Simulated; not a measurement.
# Sn: reflectivity from infrared to ultraviolet

Sn, tetragonal, space group I4₁/amd (No. 141), with a = 5.839 Å and c = 3.188 Å. The run used PBE and spin–orbit coupling, from independent transitions between the bands, on a mesh of 12 × 12 × 12 k-points. The carriers enter as a Drude term with a damping of 0.03 eV, which is set by hand. The field points along the optic axis.

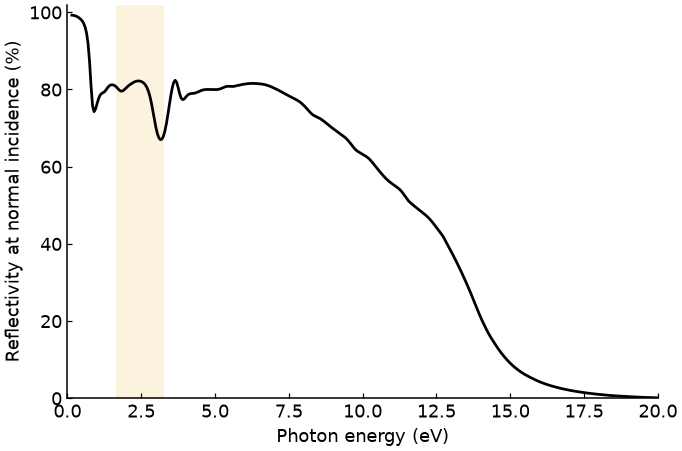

At 0.5 eV the metal reflects 98 % of the light. Within the visible range (shaded) the value runs between 67 and 82 %. Reflectivity falls under one half at 11.8 eV. The carriers alone would have a plasma energy of 8.3 eV; transitions between bands shape the curve as well.

Local fields are left out.

Values given without a source come from calculations.

Cost of the run (SCF and optical response, PBE, spin-orbit, Sn, 2 atoms, k-mesh 10×10×10, cutoff 420 eV, dense mesh 12×12×12): 6.9 min of wall time on 4 threads of Intel Xeon Platinum 8488C (Sapphire Rapids), shared host.
